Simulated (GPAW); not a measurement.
LiBr (Fm-3m), treated twice.

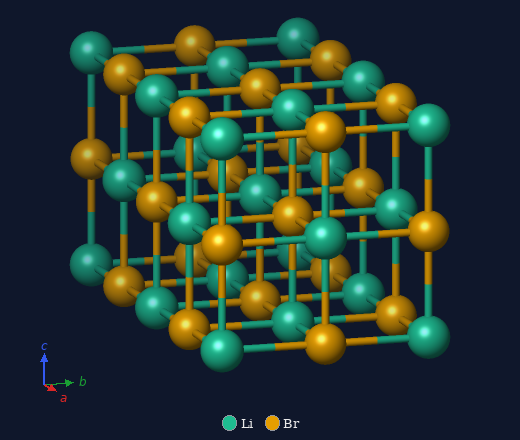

The structure (lithium teal, bromine orange). 2×1×1 conventional cells are drawn. Some periodic images of atoms are drawn too.

```xyz
2
Lattice="0.0000 2.7507 2.7507 2.7506 0.0000 2.7506 2.7506 2.7507 0.0000" Properties=species:S:1:pos:R:3 pbc="T T T"
Li    0.0000    0.0000    0.0000
Br    2.7506    2.7507    2.7506
```

The cell and positions come from the Crystallography Open Database and are kept as given unless a step says otherwise.

The first (GPAW, G0W0 on PBE, PAW, 6×6×6 mesh, 218 bands, screening to 175 eV, Godby-Needs plasmon pole) moved the gap on the mesh from 4.94 eV to 7.16 eV.

What gap does the second give (GPAW, G0W0 on PBE, PAW, 6×6×6 mesh, 218 bands, screening to 175 eV, full frequency, Hilbert transform)?

7.19 eV, that is +0.03 eV from the first. These two treatments agree here; that need not hold for other pole counts or grids.

These stock PAW sets were not made for GW; the filled d or f shell of Br lies in the frozen core, which bears on start and correction.

In the G0W0 run levels were corrected at 1 k point alone, so a gap called «on the mesh» is the least over those, and an edge elsewhere would be missed.

Measured cost of this study's runs, whether or not they are used above (GPAW, PBE, LiBr, 2 atoms, k-mesh 6×6×6, cutoff 600 eV), all on 4 MPI ranks of Intel Xeon 6975P-C (Granite Rapids), shared host:

| run | bands | screening cutoff | frequencies | wall time |
| --- | --- | --- | --- | --- |
| states at fixed density | 228 | – | – | 9.2 s |
| G0W0 | 218 | 175 eV | plasmon pole | 2.3 min |
| G0W0 | 218 | 175 eV | full frequency | 3.3 min |

Each time is that of one step. Some steps read the files of earlier runs, which need not all be listed here.

[Paths, hosts, dates, memory and timing lines, banners, echoed tables and standing remarks are left out of the program output.]

[Logs are printed without paths, hosts, clocks, repeated set-up lines and the standing remarks that a program may print on its own settings, such as how far it seeks lower states.]

[Runs of the session that timed out or met a known fault of the program may be left out.]

[Hosts, paths, dates, database ids (printed as entryN), source tags and the programs' standing remarks are cut or masked in the printed files.]
